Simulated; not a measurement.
# TiN+ (singlet): the correlation ladder at distance Ti1–N2 = 5.225 Å, def2-SVP

Aim: climb from Hartree-Fock through coupled cluster and multireference methods for TiN+ (singlet) at one geometry and basis, and see what each rung misses.

The runs use an electronic-structure code, Gaussian basis; def2-SVP, core rule «outside noble gas», up to 10 orbitals frozen.

The runs, in order: UHF; CCSD(T) on RHF; CCSD(T) on UHF; CISD; CCSDT(Q) on RHF; CCSDT(Q) on UHF; CASSCF and MRCISD+Q, 2 electrons in 2 orbitals; CASSCF and NEVPT2, 2 electrons in 2 orbitals.

52 further runs of the same task are left out: 26 for a known fault of the program, 1 for a mislabelled method, 19 that didn't finish, 6 set aside as unsound or not needed.

### 1 The system

The geometry derives from a PBE0/def2-TZVP stationary point (not a proven minimum). One bond is set to the value named and the two fragments are kept rigid.

2 atoms, charge 1, spin multiplicity 1.

Atoms are counted from 1 here; the program's logs count them from 0.

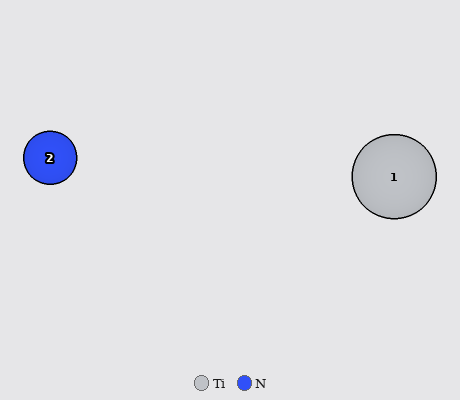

The structure; titanium light grey, nitrogen blue; atoms are numbered from 1 in the order of the file.

As a file:

```csv
atom,x (Å),y (Å),z (Å)
Ti1,0.00000,0.00000,0.00000
N2,0.00000,0.00000,5.22500
```

In the tables R marks a restricted determinant and U an unrestricted one; 'pair' is the active space of 2 electrons in 2 orbitals; energies count from the table's Hartree-Fock row.

### 2 UHF

in.yaml

```yaml
crystal:
  periodic: [false, false, false]
  atoms:
    - {symbol: Ti, position_ang: [0.000000, 0.000000, 0.000000]}
    - {symbol: N, position_ang: [0.000000, 0.000000, 5.225000]}
basis:
  gaussian: {orbitals: def2-SVP}
total_charge: 1
magnetization: {spin_polarized: true, initial_magnetization: 0}
hamiltonian: {xc: hf}
output: {orbitals: {seedname: orbitals}}
```

Command:

```
> dft run in.yaml --threads 1 --pin off --events-out ev --progress --plain --max-ram 2393MiB
```

Standard output, cut to the lines that bear on the results:

```text
Functional definition: HF
  name "HF"
  cite "Fock, Z. Phys. 61, 126 (1930) doi:10.1007/BF01340294"
  parent pbe
[...]
490 factors; integrals over basis functions are off by at most 2.2e-4 eV
[...]
mean field -24556.12605438 eV, -902.4209877583 hartree, gradient 3.9e-6 eV, S^2 3.008512; 21 other end points of the search recorded, 0 dependent functions left out
reference -24556.12605438 eV, -902.4209877583 hartree; 14, 14 occupied and 31, 31 virtual orbitals, 490 factors
Total energy: -24556.12605438 eV, -902.4209877583 hartree
```

Wall time 18 s (1 thread of Arm Neoverse V1, shared host).

From the report: ⟨S²⟩ of the determinant 3.009 (pure singlet: 0.00). The determinant is far from a pure spin state, so its energy mixes those of several spin states (harmless only where they are near-degenerate, as at dissociation).

The unrestricted solution breaks the spin symmetry, so the restricted determinant is unstable here.

### 3 CCSD(T) on RHF

Edit in.yaml of step 2 so:

```diff
@@ -8,4 +8,3 @@
 total_charge: 1
-magnetization: {spin_polarized: true, initial_magnetization: 0}
-hamiltonian: {xc: hf}
-output: {orbitals: {seedname: orbitals}}
+magnetization: {spin_polarized: false}
+correlation: {method: ccsd_t, electrons: outside_noble_gas}
```

Launched as before.

Standard output, cut to the lines that bear on the results:

```text
Functional definition: HF
  name "HF"
  cite "Fock, Z. Phys. 61, 126 (1930) doi:10.1007/BF01340294"
  parent pbe
[...]
490 factors; integrals over basis functions are off by at most 2.2e-4 eV
[...]
mean field -24544.85306187 eV, -902.0067129247 hartree, gradient 5.8e-9 eV, S^2 0.000000; 55 other end points of the search recorded, 0 dependent functions left out; unrestricted orbitals would lower it
[...]
determinant -24544.85306187 eV, -902.0067129247 hartree, with singles and doubles -24551.69364408 eV, -902.2580996841 hartree
determinant -24544.83572545 eV, -902.0060758233 hartree, with singles and doubles -24551.67625898 eV, -902.2574607938 hartree
determinant -24544.83537258 eV, -902.0060628555 hartree, with singles and doubles -24551.67576249 eV, -902.2574425478 hartree
determinant -24544.83465970 eV, -902.0060366574 hartree, with singles and doubles -24551.67519318 eV, -902.2574216261 hartree
[...]
determinant -24544.36875308 eV, -901.9889149049 hartree, with no singles and doubles
determinant -24544.36781939 eV, -901.9888805926 hartree, with no singles and doubles
[...]
unrestricted determinant -24556.12603976 eV, -902.4209872212 hartree, S^2 3.0085
10 core orbitals not correlated: weight in the atoms' cores, before any rotation towards them, 1.000 or more for the frozen orbitals, at most 0.000 for the correlated occupied ones
reference -24544.85306187 eV, -902.0067129247 hartree; 4, 4 occupied and 31, 31 virtual orbitals, 490 factors
second order -7.07552355 eV of doubles, -0.00000000 eV of singles
cycle   1  -4.90800568 eV  change    -1.4e0 eV  update   1.5e-1
[...]
cycle 198  -8.56715808 eV  change    7.5e-8 eV  update   1.5e-6
perturbative correction -1.26506489 eV, -0.0464902773 hartree
WARN: the results are in doubt because among natural orbitals the method converges to other amplitudes
WARN: the method's energy lies above the unrestricted determinant's, so it is not that of the lowest state
Total energy: -24554.68528484 eV, -902.3680404545 hartree
In doubt: among natural orbitals the method converges to other amplitudes
```

Run time: 51 s. Hardware: 1 thread of Arm Neoverse V1, shared host.

From the report: correlation -9.8322 eV; T1 0.070; largest double amplitude 0.86. Mind the lines of doubt at the end of the log.

### 4 CCSD(T) on UHF

Edit in.yaml of step 3 so:

```diff
@@ -8,3 +8,3 @@
 total_charge: 1
-magnetization: {spin_polarized: false}
+magnetization: {spin_polarized: true, initial_magnetization: 0}
 correlation: {method: ccsd_t, electrons: outside_noble_gas}
```

The command is unchanged.

Standard output, cut to the lines that bear on the results:

```text
Functional definition: HF
  name "HF"
  cite "Fock, Z. Phys. 61, 126 (1930) doi:10.1007/BF01340294"
  parent pbe
[...]
490 factors; integrals over basis functions are off by at most 2.2e-4 eV
[...]
mean field -24556.12605438 eV, -902.4209877583 hartree, gradient 2.1e-10 eV, S^2 3.008512; 67 other end points of the search recorded, 0 dependent functions left out
determinant -24556.12605438 eV, -902.4209877583 hartree, with singles and doubles -24558.62973178 eV, -902.5129962058 hartree
determinant -24556.12603976 eV, -902.4209872212 hartree, with singles and doubles -24558.62972089 eV, -902.5129958055 hartree
determinant -24556.12601110 eV, -902.4209861681 hartree, with singles and doubles -24558.62969925 eV, -902.5129950102 hartree
determinant -24556.12599960 eV, -902.4209857452 hartree, with singles and doubles -24558.62969050 eV, -902.5129946888 hartree
[...]
determinant -24555.26017405 eV, -902.3891672434 hartree, with singles and doubles -24558.22659781 eV, -902.4981813058 hartree
determinant -24544.85306187 eV, -902.0067129247 hartree, with singles and doubles -24551.69364416 eV, -902.2580996871 hartree
determinant -24544.83470686 eV, -902.0060383908 hartree, with singles and doubles -24551.67525919 eV, -902.2574240520 hartree
determinant -24542.70030553 eV, -901.9276005884 hartree, with singles and doubles -24551.05201502 eV, -902.2345202512 hartree
10 core orbitals not correlated: weight in the atoms' cores, before any rotation towards them, 1.000 or more for the frozen orbitals, at most 0.000 for the correlated occupied ones
reference -24556.12605438 eV, -902.4209877583 hartree; 4, 4 occupied and 31, 31 virtual orbitals, 490 factors
second order -2.04658284 eV of doubles, -0.00000000 eV of singles
cycle   1  -2.50368410 eV  change    1.3e-6 eV  update   5.6e-6
perturbative correction -0.02001018 eV, -0.0007353606 hartree
Total energy: -24558.64974866 eV, -902.5137318127 hartree
```

Run time: 54 s. Hardware: 1 thread of Arm Neoverse V1, shared host.

From the report: ⟨S²⟩ of the determinant 3.009 (pure singlet: 0.00); correlation -2.5237 eV; T1 0.004; largest double amplitude 0.04. The determinant is far from a pure spin state, so its energy mixes those of several spin states (harmless only where they are near-degenerate, as at dissociation).

### 5 CISD

Edit in.yaml of step 4 so:

```diff
@@ -8,3 +8,2 @@
 total_charge: 1
-magnetization: {spin_polarized: true, initial_magnetization: 0}
-correlation: {method: ccsd_t, electrons: outside_noble_gas}
+correlation: {active_space: {ras: {orbitals: [4, 0, 31], electrons: 8, max_holes: 2, max_particles: 2}, fixed_orbitals: true}}
```

The command is unchanged.

Standard output, cut to the lines that bear on the results:

```text
Functional definition: HF
  name "HF"
  cite "Fock, Z. Phys. 61, 126 (1930) doi:10.1007/BF01340294"
  parent pbe
[...]
490 factors; integrals over basis functions are off by at most 2.2e-4 eV
[...]
mean field -24544.85306187 eV, -902.0067129247 hartree, gradient 5.8e-9 eV, S^2 0.000000; 23 other end points of the search recorded, 0 dependent functions left out
reference -24544.85306187 eV, -902.0067129247 hartree; 14, 14 occupied and 31, 31 virtual orbitals, 490 factors
state -24551.57447870 eV, -902.2537204373 hartree
Total energy: -24551.57447870 eV, -902.2537204373 hartree
```

Wall time 7 s (1 thread of Arm Neoverse V1, shared host).

From the report: 5,631 determinants.

### 6 CCSDT(Q) on RHF

Edit in.yaml of step 5 so:

```diff
@@ -8,2 +8,3 @@
 total_charge: 1
-correlation: {active_space: {ras: {orbitals: [4, 0, 31], electrons: 8, max_holes: 2, max_particles: 2}, fixed_orbitals: true}}
+magnetization: {spin_polarized: false}
+correlation: {method: ccsdt_q, electrons: outside_noble_gas}
```

The command is unchanged.

Standard output:

```text
Functional definition: HF
  name "HF"
  cite "Fock, Z. Phys. 61, 126 (1930) doi:10.1007/BF01340294"
  parent pbe
  exchange = exact_x
  correlation = 0
785 factors; integrals over basis functions are off by at most 1.5e-7 eV
mean field evaluation 1: about -24436.9040 eV, gradient 1.1e2 eV
mean field evaluation 2: about -24436.9062 eV, gradient 1.1e2 eV
mean field evaluation 4: about -24179.9969 eV, gradient 1.7e2 eV
mean field evaluation 8: about -24541.1148 eV, gradient 3.7e0 eV
mean field evaluation 16: about -24544.7196 eV, gradient 5.1e-1 eV
mean field evaluation 32: about -24544.8488 eV, gradient 4.1e-2 eV
mean field evaluation 64: about -24081.2527 eV, gradient 2.2e2 eV
mean field evaluation 96: about -24544.8108 eV, gradient 2.8e-1 eV
mean field evaluation 128: about -24542.5980 eV, gradient 6.9e0 eV
mean field evaluation 160: about -24544.8126 eV, gradient 3.5e0 eV
mean field evaluation 192: about -24544.8419 eV, gradient 2.2e-1 eV
mean field evaluation 224: about -24544.8348 eV, gradient 7.7e-1 eV
mean field evaluation 256: about -24544.3683 eV, gradient 2.8e0 eV
mean field evaluation 288: about -24544.1644 eV, gradient 7.3e0 eV
mean field evaluation 320: about -24542.6952 eV, gradient 2.2e0 eV
mean field evaluation 352: about -24544.8533 eV, gradient 1.2e-2 eV
mean field evaluation 384: about -24544.8406 eV, gradient 6.8e-1 eV
mean field evaluation 416: about -24544.8498 eV, gradient 5.5e-2 eV
mean field evaluation 448: about -24544.8357 eV, gradient 8.5e-2 eV
mean field evaluation 480: about -24541.8901 eV, gradient 8.2e-1 eV
mean field evaluation 512: about -24544.3907 eV, gradient 1.4e0 eV
mean field evaluation 544: about -24542.5108 eV, gradient 2.3e1 eV
mean field evaluation 576: about -24544.8015 eV, gradient 4.2e-2 eV
mean field evaluation 608: about -24544.8531 eV, gradient 3.4e-3 eV
mean field evaluation 640: about -24544.4046 eV, gradient 1.2e-1 eV
mean field evaluation 672: about -24544.8357 eV, gradient 9.2e-3 eV
mean field evaluation 704: about -24541.8863 eV, gradient 9.8e-4 eV
mean field evaluation 736: about -24542.1914 eV, gradient 2.1e-1 eV
mean field evaluation 768: about -24544.4092 eV, gradient 1.5e-2 eV
mean field evaluation 800: about -24540.2783 eV, gradient 7.0e-1 eV
mean field evaluation 832: about -24540.2345 eV, gradient 2.1e-2 eV
mean field evaluation 864: about -24541.9111 eV, gradient 6.3e-1 eV
mean field evaluation 896: about -24541.9092 eV, gradient 2.9e-2 eV
mean field evaluation 928: about -24541.9083 eV, gradient 1.2e-2 eV
mean field evaluation 960: about -24541.9018 eV, gradient 2.0e-2 eV
mean field evaluation 992: about -24541.8933 eV, gradient 5.4e-1 eV
mean field evaluation 1024: about -24541.8858 eV, gradient 1.4e-1 eV
mean field evaluation 1056: about -24541.8807 eV, gradient 6.2e-2 eV
mean field evaluation 1088: about -24535.5036 eV, gradient 4.0e1 eV
mean field evaluation 1120: about -24540.6125 eV, gradient 2.8e0 eV
mean field evaluation 1152: about -24544.3502 eV, gradient 2.1e0 eV
mean field evaluation 1184: about -24544.8068 eV, gradient 4.7e-1 eV
mean field evaluation 1216: about -24542.5681 eV, gradient 1.9e1 eV
mean field evaluation 1248: about -24544.8346 eV, gradient 7.9e-4 eV
mean field evaluation 1280: about -24544.1236 eV, gradient 1.3e1 eV
mean field evaluation 1312: about -24544.8060 eV, gradient 1.5e-3 eV
mean field evaluation 1344: about -24541.8449 eV, gradient 4.3e-1 eV
mean field evaluation 1376: about -24544.4004 eV, gradient 9.9e-1 eV
mean field evaluation 1408: about -24539.8621 eV, gradient 9.8e0 eV
mean field evaluation 1440: about -24540.3792 eV, gradient 1.7e0 eV
mean field evaluation 1472: about -24544.8330 eV, gradient 1.5e0 eV
mean field evaluation 1504: about -24544.8070 eV, gradient 2.8e-4 eV
mean field evaluation 1536: about -24544.8296 eV, gradient 1.0e0 eV
mean field evaluation 1568: about -24544.4091 eV, gradient 3.9e-4 eV
mean field evaluation 1600: about -24544.8022 eV, gradient 7.4e-1 eV
mean field evaluation 1632: about -24544.4062 eV, gradient 7.8e-3 eV
mean field evaluation 1664: about -24541.8586 eV, gradient 1.6e0 eV
mean field evaluation 1696: about -24544.4056 eV, gradient 1.7e-4 eV
mean field evaluation 1728: about -24540.0878 eV, gradient 8.7e0 eV
mean field evaluation 1760: about -24542.4209 eV, gradient 2.3e1 eV
mean field evaluation 1792: about -24544.8070 eV, gradient 5.0e-1 eV
mean field evaluation 1824: about -24544.8346 eV, gradient 3.9e-4 eV
mean field evaluation 1856: about -24544.3687 eV, gradient 2.1e-3 eV
mean field evaluation 1888: about -24544.8357 eV, gradient 1.9e-4 eV
mean field evaluation 1920: about -24544.8070 eV, gradient 3.6e-3 eV
mean field evaluation 1952: about -24542.1930 eV, gradient 4.4e-2 eV
mean field evaluation 1984: about -24541.8818 eV, gradient 6.9e-3 eV
mean field evaluation 2016: about -24542.1899 eV, gradient 4.3e-3 eV
mean field evaluation 2048: about -24544.4057 eV, gradient 3.4e-2 eV
mean field evaluation 2080: about -24544.8367 eV, gradient 1.4e0 eV
mean field evaluation 2112: about -24544.3621 eV, gradient 1.4e0 eV
mean field evaluation 2144: about -24544.4063 eV, gradient 9.1e-4 eV
mean field evaluation 2176: about -24543.8853 eV, gradient 1.4e1 eV
mean field evaluation 2208: about -24544.3688 eV, gradient 9.2e-3 eV
mean field evaluation 2240: about -24544.8353 eV, gradient 7.9e-3 eV
mean field evaluation 2272: about -24541.8785 eV, gradient 3.2e-1 eV
mean field evaluation 2304: about -24541.9108 eV, gradient 8.1e-1 eV
mean field evaluation 2336: about -24540.5447 eV, gradient 2.6e0 eV
mean field evaluation 2368: about -24542.6918 eV, gradient 5.9e-4 eV
mean field evaluation 2400: about -24542.2101 eV, gradient 9.6e-1 eV
mean field evaluation 2432: about -24542.1835 eV, gradient 5.8e-2 eV
mean field evaluation 2464: about -24541.0808 eV, gradient 1.1e1 eV
mean field evaluation 2496: about -24541.8502 eV, gradient 6.0e-4 eV
mean field evaluation 2528: about -24544.3689 eV, gradient 3.5e-2 eV
mean field evaluation 2560: about -24541.8570 eV, gradient 1.6e-1 eV
mean field -24544.85304778 eV, -902.0067124071 hartree, gradient 1.6e-10 eV, S^2 0.000000; 55 other end points of the search recorded, 0 dependent functions left out; unrestricted orbitals would lower it
[... 19 lines left out ...]
determinant -24544.85304778 eV, -902.0067124071 hartree, with singles and doubles -24551.69364931 eV, -902.2580998766 hartree
determinant -24544.83571335 eV, -902.0060753784 hartree, with singles and doubles -24551.67626347 eV, -902.2574609585 hartree
determinant -24544.83536025 eV, -902.0060624021 hartree, with singles and doubles -24551.67576885 eV, -902.2574427816 hartree
determinant -24544.83464782 eV, -902.0060362208 hartree, with singles and doubles -24551.67519898 eV, -902.2574218395 hartree
determinant -24544.83455271 eV, -902.0060327258 hartree, with singles and doubles -24551.67520651 eV, -902.2574221160 hartree
determinant -24544.80702176 eV, -902.0050209818 hartree, with singles and doubles -24551.63480939 eV, -902.2559375493 hartree
determinant -24544.80603766 eV, -902.0049848168 hartree, with singles and doubles -24551.63381719 eV, -902.2559010866 hartree
determinant -24544.80153954 eV, -902.0048195141 hartree, with singles and doubles -24551.62751008 eV, -902.2556693045 hartree
determinant -24544.40911428 eV, -901.9903981518 hartree, with singles and doubles -24551.52466756 eV, -902.2518899118 hartree
determinant -24544.40626383 eV, -901.9902933998 hartree, with singles and doubles -24551.51889944 eV, -902.2516779370 hartree
determinant -24544.40597622 eV, -901.9902828302 hartree, with singles and doubles -24551.51937885 eV, -902.2516955553 hartree
determinant -24544.40563319 eV, -901.9902702242 hartree, with singles and doubles -24551.51842686 eV, -902.2516605702 hartree
determinant -24544.40483982 eV, -901.9902410681 hartree, with singles and doubles -24551.51838610 eV, -902.2516590723 hartree
determinant -24544.37277505 eV, -901.9890627097 hartree, with singles and doubles -24551.46824957 eV, -902.2498165889 hartree
determinant -24544.36874612 eV, -901.9889146492 hartree, with singles and doubles -24551.47059166 eV, -902.2499026591 hartree
determinant -24544.36781243 eV, -901.9888803368 hartree, with singles and doubles -24551.46965033 eV, -902.2498680657 hartree
determinant -24542.70030684 eV, -901.9276006366 hartree, with singles and doubles -24551.05202201 eV, -902.2345205080 hartree
determinant -24542.69181970 eV, -901.9272887398 hartree, with singles and doubles -24551.04908884 eV, -902.2344127160 hartree
determinant -24542.19301711 eV, -901.9089580827 hartree, with no singles and doubles
determinant -24542.18986761 eV, -901.9088423408 hartree, with no singles and doubles
determinant -24542.18505743 eV, -901.9086655699 hartree, with no singles and doubles
determinant -24542.17202449 eV, -901.9081866183 hartree, with no singles and doubles
determinant -24541.90920739 eV, -901.8985282679 hartree, with no singles and doubles
determinant -24541.90829152 eV, -901.8984946106 hartree, with no singles and doubles
determinant -24541.90696517 eV, -901.8984458679 hartree, with no singles and doubles
determinant -24541.90182372 eV, -901.8982569234 hartree, with no singles and doubles
determinant -24541.89819639 eV, -901.8981236214 hartree, with no singles and doubles
determinant -24541.88632658 eV, -901.8976874138 hartree, with no singles and doubles
determinant -24541.88597639 eV, -901.8976745446 hartree, with no singles and doubles
determinant -24541.88184291 eV, -901.8975226420 hartree, with no singles and doubles
determinant -24541.85016881 eV, -901.8963586402 hartree, with no singles and doubles
determinant -24541.84605069 eV, -901.8962073021 hartree, with no singles and doubles
determinant -24541.58083964 eV, -901.8864609757 hartree, with singles and doubles -24549.20034178 eV, -902.1664725147 hartree
determinant -24541.56925763 eV, -901.8860353449 hartree, with singles and doubles -24549.20260065 eV, -902.1665555266 hartree
determinant -24544.85304778 eV, -902.0067124071 hartree, with singles and doubles -24553.42019096 eV, -902.3215491117 hartree
determinant -24544.83571335 eV, -902.0060753784 hartree, with singles and doubles -24553.43233851 eV, -902.3219955262 hartree
determinant -24544.83536025 eV, -902.0060624021 hartree, with no singles and doubles
determinant -24544.83464782 eV, -902.0060362208 hartree, with no singles and doubles
determinant -24544.83455271 eV, -902.0060327258 hartree, with singles and doubles -24553.43244506 eV, -902.3219994416 hartree
determinant -24544.80702176 eV, -902.0050209818 hartree, with no singles and doubles
determinant -24544.80603766 eV, -902.0049848168 hartree, with no singles and doubles
determinant -24544.80153954 eV, -902.0048195141 hartree, with no singles and doubles
determinant -24544.40911428 eV, -901.9903981518 hartree, with singles and doubles -24553.40260405 eV, -902.3209028049 hartree
determinant -24544.40626383 eV, -901.9902933998 hartree, with singles and doubles -24553.40885422 eV, -902.3211324942 hartree
determinant -24544.40597622 eV, -901.9902828302 hartree, with singles and doubles -24553.40903197 eV, -902.3211390266 hartree
determinant -24544.40563319 eV, -901.9902702242 hartree, with singles and doubles -24553.40894548 eV, -902.3211358481 hartree
determinant -24544.40483982 eV, -901.9902410681 hartree, with singles and doubles -24553.40908716 eV, -902.3211410548 hartree
determinant -24544.37277505 eV, -901.9890627097 hartree, with singles and doubles -24553.25951654 eV, -902.3156444357 hartree
determinant -24544.36874612 eV, -901.9889146492 hartree, with singles and doubles -24553.25696685 eV, -902.3155507365 hartree
determinant -24544.36781243 eV, -901.9888803368 hartree, with singles and doubles -24553.25734100 eV, -902.3155644860 hartree
unrestricted determinant -24556.12604965 eV, -902.4209875847 hartree, S^2 3.0085
10 core orbitals not correlated: weight in the atoms' cores, before any rotation towards them, 1.000 or more for the frozen orbitals, at most 0.000 for the correlated occupied ones
[... 1 line left out ...]
second order -7.07565772 eV of doubles, -0.00000000 eV of singles
[... 299 lines left out ...]
the amplitudes didn't converge, or were refused; trying again from the screening CCSD amplitudes
[... 299 lines left out ...]
Error: not converged in 300 cycles: update norm 2.680e-5, energy change -5.943e-7 eV, smallest ratio of the change in the update to the step in singles and doubles: 1.6e-2
```

Run time: 2 min. Hardware: 1 thread of Arm Neoverse V1, shared host.

The run did not converge; it gives no energy for the table.

(Part 1 of 2 ends here.)
